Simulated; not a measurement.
# CHAl (singlet): inputs that go wrong at a displaced geometry (v1)

2 inputs are run for CHAl (singlet) as typed; the log has to tell whether the result can be used and what must change.

Computed with an electronic-structure code, Gaussian basis. Level: the settings change from run to run.

## Step 1: The geometry

The geometry is a PBE0/def2-TZVP stationary point (not a proven minimum) with its atoms shifted at random (size 0.040 Å).

3 atoms, charge 0, spin multiplicity 1.

Atoms are counted from 1 here; the program's logs count them from 0.

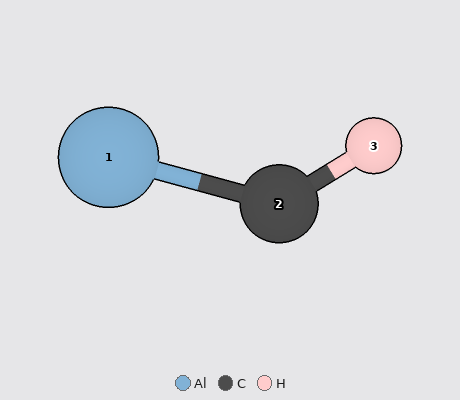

The structure; aluminium light blue, carbon dark grey, hydrogen pink; atoms are numbered from 1 in the order of the file.

## Step 2: Try 1

in.yaml reads:

```yaml
crystal:
  periodic: [false, false, false]
  atoms:
    - {symbol: Al, position_ang: [-0.000937, 0.037441, 0.625752]}
    - {symbol: C, position_ang: [-0.001771, -0.137291, -1.229078]}
    - {symbol: H, position_ang: [0.046193, 0.633715, -2.104943]}
basis:
  gaussian: {orbitals: 6-31G}
magnetization: {spin_polarized: false}
hamiltonian: {xc: {name: PBE0}}
correlation: {method: ccsd_t, frozen_orbitals: {Al: 9}}
output: {forces: true}
```

Started as:

```bash
dft run in.yaml --threads 1 --pin off --events-out ev --progress --plain --max-ram 2393MiB
```

Log:

```text
Functional definition: PBE0
  name "PBE0"
  cite "Adamo & Barone, J. Chem. Phys. 110, 6158 (1999) doi:10.1063/1.478522"
  cite "Perdew, Burke & Ernzerhof, Phys. Rev. Lett. 77, 3865 (1996) doi:10.1103/PhysRevLett.77.3865"
  parent pbe
  parameter a = 0.25
  parameter kappa = 0.804
  parameter beta = 0.06672455060314922
  exchange = (1 - a)*pbe_x(kappa = kappa, mu = beta*pi^2/3) + a*exact_x
  correlation = pbe_c(beta = beta)
Error: "frozen_orbitals" has no count for C
```

It took 0.06 s on 1 thread of Arm Neoverse V1, shared host.

**Diagnosis.** The run was refused. The frozen-orbital counts are incomplete or too large. To mend it, leave frozen_orbitals out, or give each element a count that its core has.

## Step 3: Try 2

in.yaml reads:

```yaml
crystal:
  periodic: [false, false, false]
  atoms:
    - {symbol: Al, position_ang: [-0.000937, 0.037441, 0.625752]}
    - {symbol: C, position_ang: [-0.001771, -0.137291, -1.229078]}
    - {symbol: H, position_ang: [0.046193, 0.633715, -2.104943]}
basis:
  gaussian: {orbitals: 6-31G}
correlation: {active_space: {window: {electrons: 2, orbitals: 2}, states: [{multiplicity: 1, irrep: E1u, weights: [1]}]}}
```

The command is unchanged.

Log:

```text
Functional definition: HF
  name "HF"
  cite "Fock, Z. Phys. 61, 126 (1930) doi:10.1007/BF01340294"
  parent pbe
  exchange = exact_x
  correlation = 0
the irreps are read with x along [-0.005, 0.000, 1.000], y along [-0.057, -0.998, 0.000] and z along [0.998, -0.057, 0.005] of the geometry given
511 factors; integrals over basis functions are off by at most 1.6e-7 eV
mean field evaluation 1: about -7619.6884 eV, gradient 2.4e1 eV
mean field evaluation 2: about -7619.6898 eV, gradient 2.4e1 eV
mean field evaluation 4: about -7622.4861 eV, gradient 3.4e0 eV
mean field evaluation 8: about -7622.8300 eV, gradient 2.3e-1 eV
mean field evaluation 16: about -7622.8421 eV, gradient 3.0e-1 eV
mean field evaluation 32: about -7610.3892 eV, gradient 2.0e1 eV
mean field evaluation 64: about -7622.8310 eV, gradient 1.8e-6 eV
mean field evaluation 96: about -7621.5843 eV, gradient 5.9e0 eV
mean field evaluation 128: about -7622.8085 eV, gradient 1.2e0 eV
mean field -7622.92089711 eV, -280.1371759673 hartree, gradient 2.4e-6 eV, S^2 0.000000; 9 other end points of the search recorded, 0 dependent functions left out
reference -7622.92089711 eV, -280.1371759673 hartree; 10, 10 occupied and 14, 14 virtual orbitals, 511 factors
Error: the irrep E1u is not accepted for these orbitals, which take A', A'', or 1 to 2
```

It took 0.42 s on 1 thread of Arm Neoverse V1, shared host.

Diagnosis: The run stopped with an error. The symmetry label isn't in the molecule's group. Fix: name an irrep that the log lists.

## Step 4: How the runs ended

```tsv
try	level	ended	cause	time
1	CCSD(T)/6-31G	refused	the frozen-orbital counts are incomplete or too large	0.06 s
2	CASSCF(2,2)/6-31G	stopped by an error	the symmetry label isn't in the molecule's group	0.42 s
```

1 refused, 1 stopped by an error.
